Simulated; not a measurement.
# The substitutional impurity Mo_Al in AlN (F-43m) at charge +1, part 2 of 2

Aim: the structure, spin and electronic states of Mo_Al in AlN (F-43m) with charge +1. The model is a cell of 54 host atoms with 1 Al taken out and 1 Mo put in.

Plane-wave PAW DFT, r2SCAN; relaxation and single points of a defect supercell at fixed charge in a uniform background.

So far: The starting structure; Geometry, r2SCAN.

**2. Geometry, r2SCAN (continued)**

Level of this step: plane-wave PAW DFT, r2SCAN; relaxation of all atoms of a defect supercell at fixed charge in a uniform background; PAW set soft_1.

The steps of the relaxation:

```
step  energy less that of the first step (eV)  largest force component (eV/Å)
   1                                   0.0000                          2.7665
   2                                  -2.0888                          1.0428
   3                                  -2.6612                          0.0854
   4                                  -2.6595                          0.0853
   5                                  -2.6642                          0.0206
   6                                  -2.6643                          0.0056
```

Relaxation step 4 was tried and not accepted.

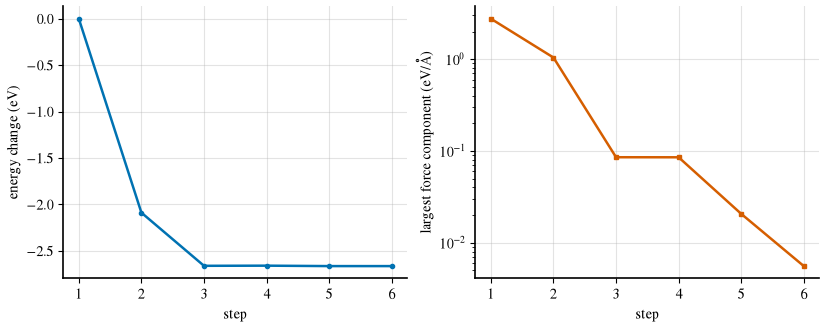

Energy and largest force along the relaxation.

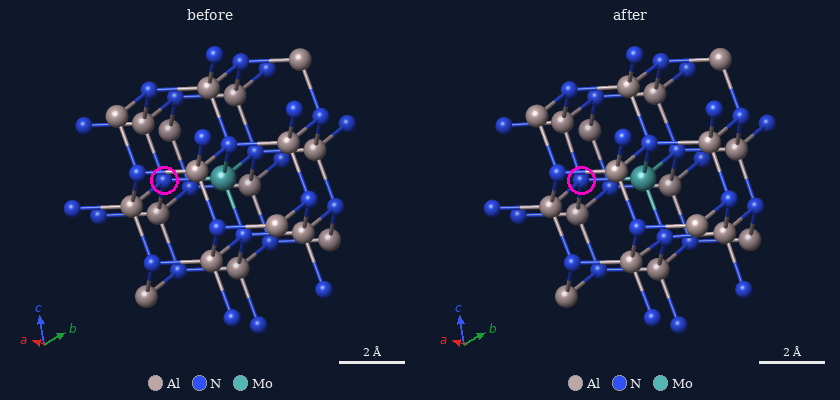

Before and after: the atoms that start within 5 Å of the centre. N30, which moves most, is ringed if it is among them.

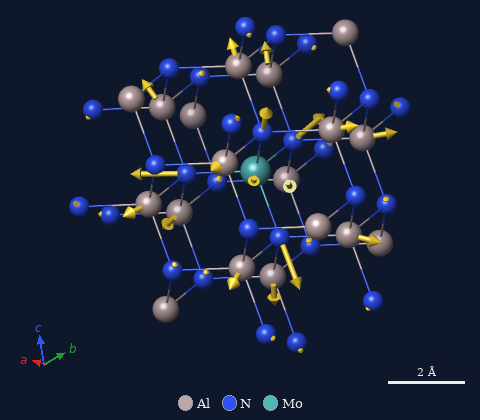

Displacements in the relaxation from the typed sites near the centre, exaggerated, the mean shift taken out; the longest in the cell stands for 0.09 Å.

The atoms that moved most (Å, from the sites as typed, ahead of the random displacement, the mean shift of all atoms taken out):

| atom | dx | dy | dz | length |
| --- | --- | --- | --- | --- |
| N30 | -0.052 | 0.059 | -0.052 | 0.095 |
| N18 | 0.059 | -0.052 | -0.052 | 0.094 |
| N34 | -0.052 | -0.052 | 0.059 | 0.094 |
| N36 | 0.042 | 0.042 | 0.042 | 0.073 |
| Al17 | -0.012 | -0.035 | -0.035 | 0.051 |
| Al33 | -0.035 | -0.035 | -0.012 | 0.051 |
| Al29 | -0.035 | -0.012 | -0.035 | 0.051 |
| Al47 | -0.031 | 0.032 | 0.016 | 0.047 |

The largest force component ends at 0.0056 eV/Å, within the tolerance of 0.02 eV/Å. The energy fell by 2.66 eV, counted from the randomly displaced start.

Neighbours of Mo35 at the end:

| atom | distance (Å) |
| --- | --- |
| N34 | 1.977 |
| N18 | 1.977 |
| N30 | 1.977 |
| N36 | 1.993 |
| Al29 | 3.116 |
| Al17 | 3.117 |
| Al33 | 3.117 |
| Al13 | 3.134 |
| Al25 | 3.134 |
| Al47 | 3.134 |
| Al51 | 3.134 |
| Al5 | 3.134 |
| Al21 | 3.134 |
| Al23 | 3.146 |
| Al31 | 3.146 |
| Al53 | 3.146 |

**3. Levels and charges at this geometry**

Defect states can disperse in a cell of this size, so the energy is taken again at a 2×2×2 shifted mesh, on the relaxed structure. This run also reports how far each state near the gap is spread, and the spin density at the nuclei.

The sampling is now a 2×2×2 shifted mesh.

qp1_M2.point/input.yaml

```yaml
crystal:
  checkpoint: "../qp1_M2.relax.run"
  host: checkpoint
total_charge: 1
basis:
  ecutwfc: 500
  xc_grid: 2
hamiltonian:
  xc: r2scan
  pseudopotentials: { kind: paw, paw: { folder: soft_1 } }
kpoints:
  mp_grid: { grid: [2, 2, 2], shift: [0.5, 0.5, 0.5] }
magnetization:
  spin_polarized: true
  initial_magnetization: 2
  spin_locking: { lock_magnetization: hard }
scf:
  occupations: { method: fermi_dirac, width: 0.01 }
  max_iter: 60
output:
  forces: true
  eigenvalues: true
  charged_corrections:
    epsilon: 4.64
    static_epsilon: 8.51
    defect_position: [0.333333, 0.666667, 0.666667]
  eigenstates: { localisation: true }
  populations: true
  efg: {}
checkpoint:
  read: "../qp1_M2.relax.run"
  write: "../qp1_M2.point.run"
  compress: false
  write_wavefunctions: false
  write_every: 100000
```

Command:

```
$ dft run input.yaml --threads 4 --pin off --max-ram 7536MiB --backend cpu --events-out ev --progress --plain --runs-dir out
```

Numbers of over 12 decimals in the logs are rounded to 6 here.

The log of the run:

```text
[...]
crystal.checkpoint: the structure is that of <dir>, a `relax` run, at its step 6: its result, under r2scan at a charge of 1 e; 54 atoms read, 1 with a starting moment; crystal.structure_sha256 for this input is
Mo: output.efg is read without spin–orbit coupling, which moves field gradients at and beside such atoms by some per cent and up to a factor of two; PAW files take it under magnetization.noncollinear and magnetization.spin_orbit
[...]
Crystal: 54 atoms, lattice volume = 563.102 Å³
Basis set: ecut = 500 eV, 14331 PW (Γ), exchange–correlation on 144×144×144 points (8 copies of the dense FFT grid, shifted against one another)
Bands: 168, of which v1, the nominal top of the filled ones, is band 113 counted from 1 (112 counted from 0)
Symmetry: 1 space group operations
[...]
k-points: 4 of 8 (time reversal used)
[...]
Stability of the state it starts from, as read at its close in the collinear treatment: not read, because the mixer in use, unlike msr1, does not test its closes by its own steps (another_mixer); its run was given moments
Starting moments: Σ|m| = 2 μB on 1 of 54 sites; this step starts from the density that it was given
[...]
SCF iter   9: F=-29499.870296 eV  HF=-29499.870296 eV  |F-HF|=4.23e-9  |Δ(HF+E_count)|=   6.44e-8  Δρ=1.95e-6 (↑1.81e-6 ↓1.95e-6)  dr2=5.08e-8  dr2_τ=6.90e-10  dr2_m=9.43e-10  M=2.000 μB ∫|m|=2.155 μB  ethr=4.42e-11  ⟨swp⟩=8.8  Hψ=5250  notcnv=0
SCF 1 converged in 9 iterations: F = -29499.870296 eV  dr2 = 5.08e-8
[...]
this state was not tested for a lower state beside it, because the mixer in use, unlike msr1, does not test its closes by its own steps (another_mixer; see scf.mixing.algorithm and scf.lower_state_search)
SCF converged after 9 iterations
Magnetization: 2.0000 μB (114.0000 up, 112.0000 down)
Absolute magnetization: 2.1590 μB (∫|ρ↑−ρ↓|, with the PAW one-centre terms)
[...]
Per-site moments (μB) at R_I (Å): [(2.0330344979987753e-5, 0.778753), (-3.4029077544169323e-5, 0.777780), (1.6604373869142434e-5, 0.778715), [... 51 left out ...]
Free energy (F): -29499.870296 eV
[...]
Internal energy: -29499.870296 eV  (E = F + TS)
E sigma→0 (E₀):  -29499.870296 eV
Fermi energy:    9.943508 (↑ 9.943508, ↓ 8.935138) eV
[...]
--- Forces (eV/Å), atoms counted from 1 ---
  atom   1  Al     0.04020043     0.04422562     0.04573720
  atom   2  N     -0.04502272    -0.04186677    -0.04158604
  [... 15 atoms left out ...]
  atom  18  N     -0.06327089    -0.03801334    -0.03861189
  [... 2 atoms left out ...]
  atom  21  Al    -0.02014747     0.03232324     0.04307047
  [... 1 atom left out ...]
  atom  23  Al     0.03215933     0.03119735     0.03064879
  [... 6 atoms left out ...]
  atom  30  N     -0.03729551    -0.06432742    -0.03779821
  atom  31  Al     0.03086136     0.02922481     0.02862384
  [... 2 atoms left out ...]
  atom  34  N     -0.03870211    -0.03951052    -0.06153565
  atom  35  Mo     0.08301448     0.08301530     0.08288197
  atom  36  N     -0.02358451    -0.02392372    -0.02431945
  [... 14 atoms left out ...]
  atom  51  Al     0.03409123    -0.02093224     0.04371421
  [... 1 atom left out ...]
  atom  53  Al     0.03101467     0.03011411     0.03116704
  [... 1 atom left out ...]
  max |Σ_I F_I| component: 1.54e-2 eV/Å
--- PAW observables at the nuclei: V_zz in 10²¹ V/m², potentials from the cell's mean, atoms counted from 1 ---
  [... 34 lines on atoms farther from the defect left out ...]
  atom  18  N  V_zz =    +0.852357   η = 0.0843   by run symmetry: allowed
            electrostatic potential = -516.376414 V   contact ρ = 1411.994593 e/Å³   contact ρ_s (e/Å³): all electrons -0.017354, valence +0.027417
  [... 4 lines on atoms farther from the defect left out ...]
  atom  21  Al V_zz =    +1.055410   η = 0.5216   by run symmetry: allowed
[...]
atom  23  Al V_zz =    +0.947796   η = 0.3206   by run symmetry: allowed
[...]
atom  30  N  V_zz =    +0.852245   η = 0.0836   by run symmetry: allowed
[...]
atom  31  Al V_zz =    +0.946793   η = 0.3243   by run symmetry: allowed
[...]
atom  34  N  V_zz =    +0.852831   η = 0.0860   by run symmetry: allowed
[...]
atom  35  Mo V_zz =    +0.225623   η = 0.0479   by run symmetry: allowed
[...]
atom  36  N  V_zz =    +1.135870   η = 0.0007   by run symmetry: allowed
[...]
atom  51  Al V_zz =    +1.056293   η = 0.5210   by run symmetry: allowed
[...]
atom  53  Al V_zz =    +0.947947   η = 0.3202   by run symmetry: allowed
[...]
--- Charged-cell corrections in eV (Makov–Payne, q = +1.000 e, ε = 4.640 of the electrons, 8.510 with the ions) ---
[...]
E_corr1          = +0.542727  (monopole, q²α_M/2εL)
  F Makov-Payne    = n/a  (the rows are of the electrons' constant alone; dft place-levels tells what screens the charge)
[...]
--- Band table (eV; the first three rows and the last of 8) ---
[...]
[... further k-points left out ...]
--- Löwdin populations: 54 sites ---
  site symbol       q [e]    m [muB]
     0     Al      1.8774     0.0001
     1      N      6.0394     0.0000
  [... 15 atoms left out ...]
    17      N      5.8835     0.0316
  [... 2 atoms left out ...]
    20     Al      1.8930     0.0095
  [... 1 atom left out ...]
    22     Al      1.8920     0.0099
  [... 6 atoms left out ...]
    29      N      5.8835     0.0316
    30     Al      1.8920     0.0099
  [... 2 atoms left out ...]
    33      N      5.8834     0.0316
    34     Mo     12.8451     1.7125
    35      N      5.8886     0.0347
  [... 14 atoms left out ...]
    50     Al      1.8930     0.0095
  [... 1 atom left out ...]
    52     Al      1.8920     0.0099
  [... 1 atom left out ...]
  spilling = 0.007479 (of n_electrons = 226.000000)
```

The job ended after 1.8 min (4 threads of Arm Neoverse V1, shared host; peak memory 3 GiB; 7 min of CPU time).

Under r2SCAN at a 2×2×2 shifted mesh the largest force component on this structure is 0.08 eV/Å.

States next to the filling edge at the first k-point, on the run's own zero (eigenstates.tsv). The participation number counts the atoms that a state is spread over, of 54; bands count from 0.

```
spin  band  energy (eV)  occupation  participation  largest share on  share
down   106        6.661        1.00           26.2               N10   0.08
down   107        6.685        1.00           29.0               N22   0.05
down   108        6.769        1.00           32.0               N38   0.05
down   109        6.769        1.00           32.0               N38   0.05
down   110        6.997        1.00           26.8               N44   0.06
down   111        6.997        1.00           26.8                N2   0.06
down   112       11.217        0.00            3.4              Mo35   0.53
down   113       11.217        0.00            3.4              Mo35   0.53
down   114       11.296        0.00            7.0              Mo35   0.35
down   115       11.522        0.00            5.1              Mo35   0.42
down   116       11.522        0.00            5.1              Mo35   0.42
  up   108        6.757        1.00           31.1               N38   0.05
  up   109        6.757        1.00           31.1               N38   0.05
  up   110        6.991        1.00           26.2               N44   0.07
  up   111        6.991        1.00           26.2                N2   0.07
  up   112        9.129        1.00            2.8              Mo35   0.58
  up   113        9.129        1.00            2.8              Mo35   0.58
  up   114       10.971        0.00            5.8              Mo35   0.38
  up   115       11.136        0.00            5.9              Mo35   0.38
  up   116       11.136        0.00            5.9              Mo35   0.38
  up   117       12.276        0.00           46.4              Mo35   0.06
  up   118       12.394        0.00           47.0              Al37   0.04
```

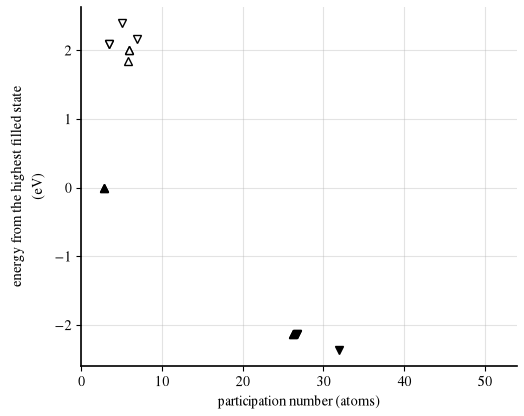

States next to the filling edge at the first k-point: energy against spread. Filled marks are occupied, open marks empty; triangles up and down are the spins.

Under r2SCAN at the first k-point of a 2×2×2 shifted mesh, the highest filled state is spin up, spread over 3 of 54 atoms, and the lowest empty one, 1.84 eV above it, is spin up, spread over 6 of 54 atoms.

Valence electrons by atom (Löwdin), nearest atoms first, with the excess over far atoms of the same element, which can also hold differences between inequivalent host sites (the log counts sites from 0):

```
atom  distance from the centre (Å)  electrons  excess
Mo35                          0.03     12.845       -
 N36                          1.97      5.889  -0.153
 N34                          1.98      5.883  -0.158
 N18                          1.99      5.883  -0.158
 N30                          1.99      5.884  -0.158
Al23                          3.12      1.892   0.015
Al53                          3.12      1.892   0.015
Al31                          3.13      1.892   0.015
```

The largest moments in the atoms' spheres: Mo35 0.98, N36 0.03, N34 0.03, N30 0.03, N18 0.03, Al53 0.00 μB.

Contact couplings A = (2/3) μ0 ge μB gN μN ρs / (2S h), for each element's most abundant magnetic isotope:

```csv
atom,isotope,distance from the centre (Å),contact spin density (e/Å³),A (MHz)
Mo35,95Mo,0.03,-3.72,80.7
Al33,27Al,3.14,0.170,14.7
Al17,27Al,3.14,0.170,14.7
Al29,27Al,3.14,0.170,14.7
Al31,27Al,3.13,0.169,14.6
Al53,27Al,3.12,0.169,14.6
Al23,27Al,3.12,0.169,14.6
Al21,27Al,3.13,0.159,13.7
Al13,27Al,3.14,0.159,13.7
Al25,27Al,3.14,0.159,13.7
```

From the caveats of place-levels on the r2SCAN run of this state at a 2×2×2 shifted mesh, each cut to its opening words:

- charge +1 (2 μB): it parts from the run at its places by a charge that spreads by about 1.6 Å along one vector (1.3 Å or more is wide), by its potential at epsilon 4.64, taken [...]
- charge +1 (2 μB): flagged: stability check not made

**4. Summary of results**

| Quantity | Value |
| --- | --- |
| charge | +1 |
| total moment | 2.00 μB, locked in the input |
| energy gained in the first finished relaxation of this state as set up | 2.66 eV, from the randomly displaced start |
| largest displacement from the ideal sites | 0.09 Å |
| neighbours of Mo35 | N 1.98, N 1.98, N 1.98, N 1.99, Al 3.12, Al 3.12, Al 3.12, Al 3.13, Al 3.13, Al 3.13, Al 3.13, Al 3.13, Al 3.13, Al 3.15 Å |
| correction by place-levels, image charge and alignment (r2SCAN) | 0.66 eV |
| move of Mo35 off its site | 0.03 Å |
| highest filled state at the first k-point | spin up, spread over 3 of 54 atoms |
| lowest empty state at the first k-point | 1.84 eV above it, spin up, spread over 6 of 54 atoms |
| largest contact hyperfine coupling | 81 MHz (95Mo, Mo35) |

What this shows: At charge +1 the cell relaxes by 2.66 eV from its start (a figure that depends in part on that start) in its first finished relaxation; after the last one (r2SCAN) atoms stand up to 0.09 Å from the ideal sites; at the first k-point the highest filled state is spread over 3 of 54 atoms and the lowest empty one lies 1.84 eV above it. place-levels (r2SCAN) holds charge +1 at 2 μB (lowest) and 0 μB (1.00 eV over the lowest), and puts (+2/+1) at 1.35 eV and (+1/0) at 3.11 eV above the valence top, with a gap of 3.92 eV. The energy fell by 2.664 eV from the randomly displaced start; against the sites as typed, N30 ends farthest off, by 0.09 Å, once the mean shift is taken out. Against a neutral run at the same places, place-levels reads the difference in charge as wide (1.56 Å where it is widest against the cell, wide from 1.31 Å); the carrier so read can be that of either run. What this leaves open: r2SCAN makes the gap too small and tends to spread out bound carriers.

[Logs are printed without paths, hosts, clocks, repeated set-up lines and the standing remarks that a program may print on its own settings, such as how far it seeks lower states.]

[Hosts, paths, dates, database ids (printed as entryN), source tags and the programs' standing remarks are cut or masked in the printed files.]

[A defect's name tells the site on which it was built; relaxed atoms can leave that site.]

[For some hosts the program warned that the k-mesh of the response run may be too coarse for force constants and the static dielectric constant; such warnings are not shown here.]
